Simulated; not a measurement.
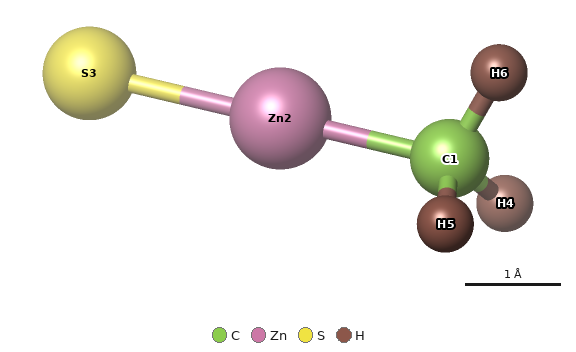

Fig. 1: The structure as given in the input (ball-and-stick view, seen at a tilt; atoms are numbered from 1 in the order of the input). Sticks mark near contacts. Bond lengths as drawn: C–H 1.09 Å, C–Zn 1.93 Å and S–Zn 2.18 Å.

## CH$_{3}$SZn (charge +4): single-point calculation

System: CH$_{3}$SZn, charge +4, multiplicity 2.
Method: UKS PBE/aug-cc-pVDZ.

Some settings of this run were made unusual or wrong on purpose. The geometry comes from this level: PBE0-D4/def2-TZVP. Figures and captions count atoms from 1; the log counts them from 0 in places.

**The input**
```yaml
crystal:
  periodic: [false, false, false]
  atoms:
    - {symbol: C, position_ang: [-0.496545, 0.474010, -0.428373]}
    - {symbol: Zn, position_ang: [0.693971, -0.674479, 0.571547]}
    - {symbol: S, position_ang: [2.037703, -1.968809, 1.695977]}
    - {symbol: H, position_ang: [-1.383169, -0.076952, -0.748589]}
    - {symbol: H, position_ang: [0.006392, 0.860355, -1.317648]}
    - {symbol: H, position_ang: [-0.816250, 1.321777, 0.180786]}
basis:
  gaussian: {orbitals: aug-cc-pVDZ}
total_charge: 4
magnetization: {spin_polarized: true, initial_magnetization: 1}
hamiltonian: {xc: {name: PBE}}
accuracy: high
scf: {lower_state_search: off}
output: {forces: true}
```

Run as:
```bash
dft run in.yaml --threads 4 --pin off --events-out ev --progress --plain --max-ram 10444MiB
```

**The program's output**
```
Functional definition: PBE
  name "PBE"
  cite "Perdew, Burke & Ernzerhof, Phys. Rev. Lett. 77, 3865 (1996) doi:10.1103/PhysRevLett.77.3865"
  parent pbe
  parameter kappa = 0.804
  parameter beta = 0.06672455060314922
  exchange = pbe_x(kappa = kappa, mu = beta*pi^2/3)
  correlation = pbe_c(beta = beta)
these checks for a lower state are left out or cut short: stability, starts, cluster_reference, orbital_swaps, neighbouring_geometries, increment
2718 factors; integrals over basis functions are off by at most 3.9e-9 eV
mean field evaluation 1: about -60177.5750 eV, gradient 1.2e2 eV
mean field evaluation 2: about -59876.5806 eV, gradient 2.2e2 eV
mean field evaluation 4: about -60060.6947 eV, gradient 1.3e2 eV
mean field evaluation 8: about -60161.1692 eV, gradient 7.6e1 eV
mean field evaluation 16: about -60248.6196 eV, gradient 3.5e-1 eV
mean field evaluation 32: about -60248.7414 eV, gradient 1.8e-8 eV
mean field -60248.74137732 eV, -2214.1004075529 hartree, gradient 2.3e-8 eV, S^2 2.118843; 0 other end points of the search recorded, 0 dependent functions left out
the calculation of the forces begins
reference -60248.74139265 eV, -2214.1004081161 hartree; 26, 25 occupied and 110, 111 virtual orbitals, 2718 factors
Total energy: -60248.74139265 eV, -2214.1004081161 hartree
Atom 0 at    -0.496545     0.474010    -0.428373 Å, force    -3.598201     0.562698     2.897111 eV/Å
Atom 1 at     0.693971    -0.674479     0.571547 Å, force    -0.508284     0.638153    -0.186419 eV/Å
Atom 2 at     2.037703    -1.968809     1.695977 Å, force     3.343756    -3.285623     2.793446 eV/Å
Atom 3 at    -1.383169    -0.076952    -0.748589 Å, force    -1.838192    -2.552498    -2.477914 eV/Å
Atom 4 at     0.006392     0.860355    -1.317648 Å, force     1.859479     1.898292    -4.911097 eV/Å
Atom 5 at    -0.816250     1.321777     0.180786 Å, force     0.741442     2.738978     1.884873 eV/Å
Dipole moment:    -0.394888     0.432750    -0.431322 e Å
Checks for a lower state left out: stability, starts, cluster_reference, orbital_swaps, neighbouring_geometries, increment
```

**What the run reported**

- outcome: converged
- total energy: −60248.7414 eV
- ⟨S²⟩: 2.119
- largest force (length of the vector): 5.584 eV/Å
- hardware: 4 threads of AMD EPYC, 15 GiB of memory available, shared host
- wall time: 4.1 s (CPU time 15 s)
- peak memory: 0.42 GiB

**Diagnosis**

This input holds a deliberate fault: charge. The program still converged, but the numbers can't be taken as results for the intended system. ⟨S²⟩ is 2.12 against 0.75 for a pure state: the solution is spin-contaminated.
